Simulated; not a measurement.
# CdS (P6_3mc): V_Cd, q = −2, part 2 of 2

How does the lattice of CdS (P6_3mc) respond to V_Cd at charge −2, and which states lie at the filling edge? The model is a cell of 72 host atoms with 1 Cd taken out.

Plane-wave PAW DFT, r2SCAN; relaxation and single points of a defect supercell at fixed charge in a uniform background.

So far: Starting point; Geometry, r2SCAN.

## (3) Single point on the relaxed structure

Level of this step: plane-wave PAW DFT, r2SCAN; single point of a charged defect supercell on the structure relaxed with r2SCAN; PAW set soft_1.

Defect states can disperse in a cell of this size, so the energy is taken again at a 2×2×2 shifted mesh, on the relaxed structure. This run also reports how far each state near the gap is spread.

The sampling is now a 2×2×2 shifted mesh.

Contents of qm2.point/input.yaml:

```yaml
crystal:
  checkpoint: "../qm2.relax.run"
  host: checkpoint
total_charge: -2
basis:
  ecutwfc: 500
  xc_grid: 2
hamiltonian:
  xc: r2scan
  pseudopotentials: { kind: paw, paw: { folder: soft_1 } }
kpoints:
  mp_grid: { grid: [2, 2, 2], shift: [0.5, 0.5, 0.5] }
scf:
  occupations: { method: fermi_dirac, width: 0.01 }
  max_iter: 80
output:
  forces: true
  eigenvalues: true
  charged_corrections:
    epsilon: [6.29, 6.29, 6.38]
    static_epsilon: [9.82, 9.82, 10.49]
    defect_position: [0.444444, 0.555556, 0.500053]
  eigenstates: { localisation: true }
  populations: true
  band_densities: [{ bands: [v1, v1] }, { bands: [c1, c1] }]
  write_density: true
  write_potential: true
  volumetric_format: npy
checkpoint:
  read: "../qm2.relax.run"
  write: "../qm2.point.run"
  compress: false
  write_wavefunctions: false
  write_every: 100000
```

Command:

```
$ dft run input.yaml --threads 6 --pin off --max-ram 37683MiB --backend cuda --events-out ev --progress --plain --runs-dir out
```

Numbers of over 12 decimals in the logs are rounded to 6 here.

Log:

```text
[...]
crystal.checkpoint: the structure is that of <dir>, a `relax` run, at its step 5: its result, under r2scan at a charge of -2 e; 71 atoms read, 0 with a starting moment; crystal.structure_sha256 for this input is
[...]
GPU FFT provider: cuFFT
GPU libraries: cuBLAS 13.8.2, cuFFT 12.4.0, cuSOLVER 12.3.4
Crystal: 71 atoms, lattice volume = 1829.072 Å³
Basis set: ecut = 500 eV, 46549 PW (Γ), exchange–correlation on 192×192×200 points (8 copies of the dense FFT grid, shifted against one another)
Bands: 551, of which v1, the nominal top of the filled ones, is band 459 counted from 1 (458 counted from 0)
Symmetry: 1 space group operations
[...]
k-points: 4 of 8 (time reversal used)
[...]
Stability of the state it starts from, as read at its close in the unpolarized treatment: not read negative (Ritz values of 1 − χ₀K, real part plus size of imaginary part, from 0.98 to 1.0, by its mixing steps under no symmetry)
[...]
GPU buffer pool allocated for 921600 grid points (all kernels)
[...]
SCF iter   6: F=-322039.111990 eV  HF=-322039.111990 eV  |F-HF|=8.38e-9  |Δ(HF+E_count)|=   3.97e-8  Δρ=2.02e-6  dr2=8.97e-8  dr2_τ=6.39e-9  ethr=1.09e-11  ⟨swp⟩=12.8  Hψ=18109  notcnv=0
SCF 1 converged in 6 iterations: F = -322039.111990 eV  dr2 = 8.97e-8
[...]
SCF converged after 6 iterations
Free energy (F): -322039.111990 eV
[...]
Internal energy: -322039.111990 eV  (E = F + TS)
E sigma→0 (E₀):  -322039.111990 eV
Fermi energy:    7.308520 eV
[...]
--- Forces (eV/Å), atoms counted from 1 ---
  atom   1  Cd    -0.01687245     0.00848069     0.01207188
  atom   2  Cd     0.01677560    -0.00880867     0.01218784
  [... 6 atoms left out ...]
  atom   9  Cd    -0.01835009     0.00936467     0.01215963
  [... 1 atom left out ...]
  atom  11  S     -0.02085380    -0.04854117    -0.00173548
  [... 1 atom left out ...]
  atom  13  Cd    -0.01603457     0.01238444     0.01541732
  [... 19 atoms left out ...]
  atom  33  Cd    -0.01496211     0.00739704     0.01097185
  [... 1 atom left out ...]
  atom  35  S     -0.01286827     0.00583132    -0.00876592
  [... 1 atom left out ...]
  atom  37  Cd    -0.01951919     0.01111527     0.01751461
  [... 1 atom left out ...]
  atom  39  S      0.01101400    -0.00745489    -0.01272104
  atom  40  Cd    -0.01827842     0.00999437     0.00987606
  [... 1 atom left out ...]
  atom  42  S      0.03175213     0.04464629     0.00012699
  [... 1 atom left out ...]
  atom  44  Cd    -0.01899314     0.00825311     0.01689650
  [... 27 atoms left out ...]
  max |Σ_I F_I| component: 6.82e-3 eV/Å
[...]
F Makov-Payne    = n/a  (the rows are of the electrons' constant alone; dft place-levels tells what screens the charge)
[...]
--- Band table (eV) ---
[...]
[... further k-points left out ...]
--- Löwdin populations: 71 sites ---
  site symbol       q [e]
     0     Cd     18.7121
     1     Cd     18.7092
  [... 6 atoms left out ...]
     8     Cd     18.7200
  [... 1 atom left out ...]
    10      S      7.0473
  [... 1 atom left out ...]
    12     Cd     18.7170
  [... 19 atoms left out ...]
    32     Cd     18.7193
  [... 1 atom left out ...]
    34      S      7.0528
  [... 1 atom left out ...]
    36     Cd     18.7168
  [... 1 atom left out ...]
    38      S      7.0530
    39     Cd     18.7201
  [... 1 atom left out ...]
    41      S      7.0473
  [... 1 atom left out ...]
    43     Cd     18.7170
  [... 27 atoms left out ...]
  spilling = 0.007262 (of n_electrons = 918.000000)
--- Band densities, each state counted as filled ---
  window                                       electrons  max residual (eV)  cut levels
  bands: [v1, v1]                               2.000000             2.6e-9           0
  bands: [c1, c1]                               2.000000             1.2e-4           0
```

Elapsed: 19 s, on 1 × NVIDIA H100 80GB HBM3 with 6 threads of AMD EPYC 7R13 (Zen 3), shared host; peak memory 4.3 GiB; 77 s of CPU time.

Under r2SCAN at a 2×2×2 shifted mesh the largest force component on this structure is 0.05 eV/Å.

States next to the filling edge at the first k-point, on the run's own zero (eigenstates.tsv). The participation number counts the atoms that a state is spread over, of 71; bands count from 0.

```csv
spin,band,energy (eV),occupation,participation,largest share on,share
both,453,5.704,2.00,33.3,S39,0.10
both,454,5.760,2.00,41.7,S42,0.06
both,455,5.805,2.00,37.6,S42,0.06
both,456,5.985,2.00,9.5,S11,0.25
both,457,6.148,2.00,6.4,S39,0.36
both,458,6.220,2.00,7.0,S35,0.32
both,459,8.777,0.00,68.8,Cd49,0.02
both,460,9.316,0.00,57.0,Cd25,0.03
both,461,9.406,0.00,57.0,Cd34,0.04
both,462,9.601,0.00,66.1,Cd49,0.02
both,463,9.880,0.00,58.9,Cd18,0.04
```

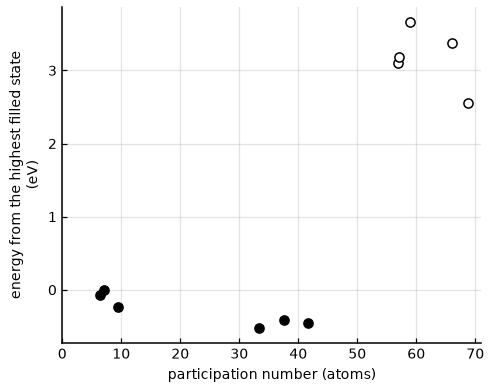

States next to the filling edge at the first k-point: energy against spread. Filled marks are occupied, open marks empty.

Under r2SCAN at the first k-point of a 2×2×2 shifted mesh, the highest filled state is spread over 7 of 71 atoms, and the lowest empty one, 2.56 eV above it, is spread over 69 of 71 atoms.

Löwdin populations of the atoms near the centre, and their excess over far atoms of the same element, which can also hold differences between inequivalent host sites (the log counts sites from 0):

```csv
atom,distance from the centre (Å),electrons,excess
S11,2.37,7.047,-0.083
S42,2.39,7.047,-0.083
S35,2.40,7.053,-0.077
S39,2.42,7.053,-0.077
Cd9,4.02,18.720,0.011
Cd40,4.03,18.720,0.011
Cd13,4.04,18.717,0.008
Cd44,4.04,18.717,0.008
```

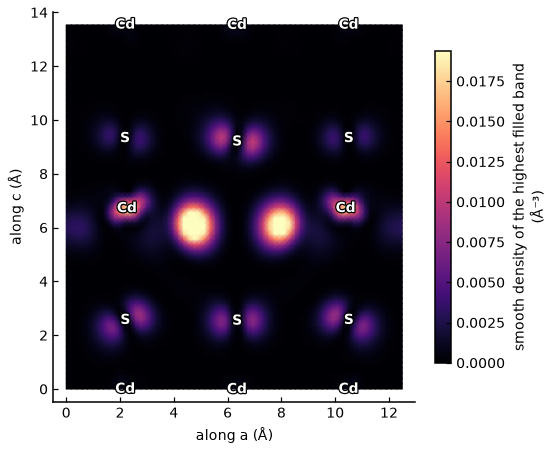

Smooth density of the highest filled band in the ac plane at fractional y = 0.556, through the centre, with atoms of Cd and S within 0.45 Å of it.

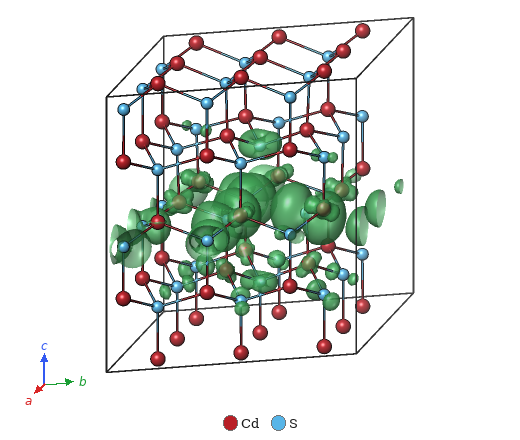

Surface of smooth density of the highest filled band = 0.0049 Å⁻³, which holds about 70 % of the integral of its size.

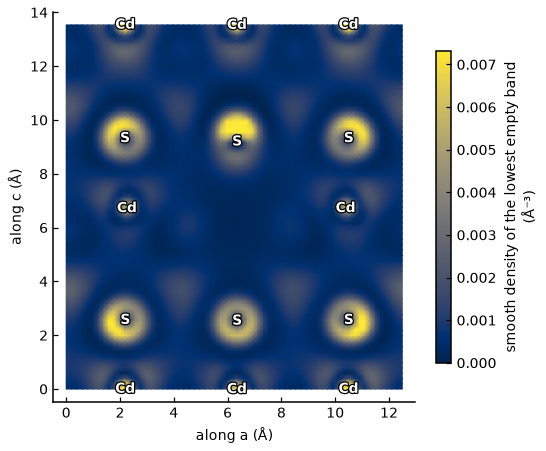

Smooth density of the lowest empty band in the ac plane at fractional y = 0.556, through the centre, with atoms of Cd and S within 0.45 Å of it.

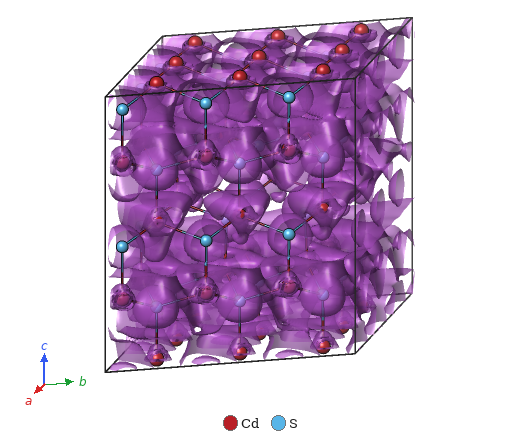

Surface of smooth density of the lowest empty band = 9.2e-4 Å⁻³, which holds about 70 % of the integral of its size.

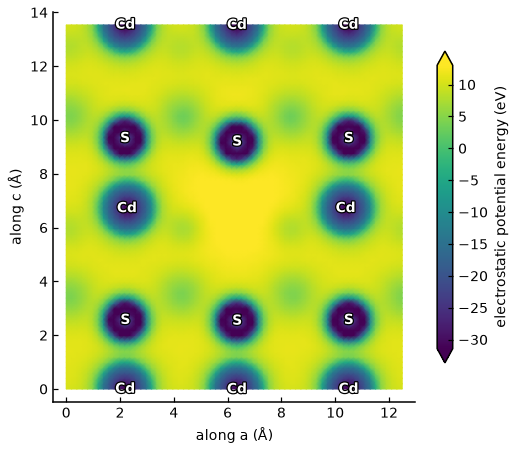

Electrostatic potential energy in the ac plane at fractional y = 0.556, through the centre, with atoms of Cd and S within 0.45 Å of it. With pseudopotentials it is smooth inside the atoms' cores, unlike the true potential.

From the caveats of place-levels on the r2SCAN run of this state at a 2×2×2 shifted mesh, each cut to its opening words:

- charge −2: it parts from the run at its places by a charge that spreads by about 2.9 Å along one vector (1.9 Å or more is wide), by its potential at epsilon [6.29, 6.29, [...]

## (4) Summary of results

| Property | Result |
| --- | --- |
| charge | −2 |
| total moment | none, the run has no spin polarisation |
| energy gained in the first finished relaxation of this state as set up | 1.09 eV, from the randomly displaced start |
| largest displacement from the ideal sites | 0.17 Å |
| atoms nearest to the centre | S 2.37, S 2.39, S 2.40, S 2.42, Cd 4.02, Cd 4.03, Cd 4.04, Cd 4.04, Cd 4.04, Cd 4.05, Cd 4.05, Cd 4.06, Cd 4.06, Cd 4.06 Å |
| highest filled state at the first k-point | spread over 7 of 71 atoms |
| lowest empty state at the first k-point | 2.56 eV above it, spread over 69 of 71 atoms |

At charge −2 the cell relaxes by 1.09 eV from its start (a figure that depends in part on that start) in its first finished relaxation; after the last one (r2SCAN) atoms stand up to 0.17 Å from the ideal sites; at the first k-point the highest filled state is spread over 7 of 71 atoms and the lowest empty one lies 2.56 eV above it. place-levels (r2SCAN) holds charge −2 at 0 μB, and puts (−1/−2) at 0.59 eV above the valence top, with a gap of 1.63 eV. The energy fell by 1.089 eV from the randomly displaced start; against the sites as typed, S42 ends farthest off, by 0.17 Å, once the mean shift is taken out. Against a neutral run at the same places, place-levels reads the difference in charge as wide (2.91 Å where it is widest against the cell, wide from 1.87 Å); the carrier so read can be that of either run. Limits: r2SCAN makes the gap too small and tends to spread out bound carriers; spin–orbit coupling, which can matter with heavy atoms, is left out.

[Logs are printed without paths, hosts, clocks, repeated set-up lines and the standing remarks that a program may print on its own settings, such as how far it seeks lower states.]

[Hosts, paths, dates, database ids (printed as entryN), source tags and the programs' standing remarks are cut or masked in the printed files.]

[A defect's name tells the site on which it was built; relaxed atoms can leave that site.]

[For some hosts the program warned that the k-mesh of the response run may be too coarse for force constants and the static dielectric constant; such warnings are not shown here.]
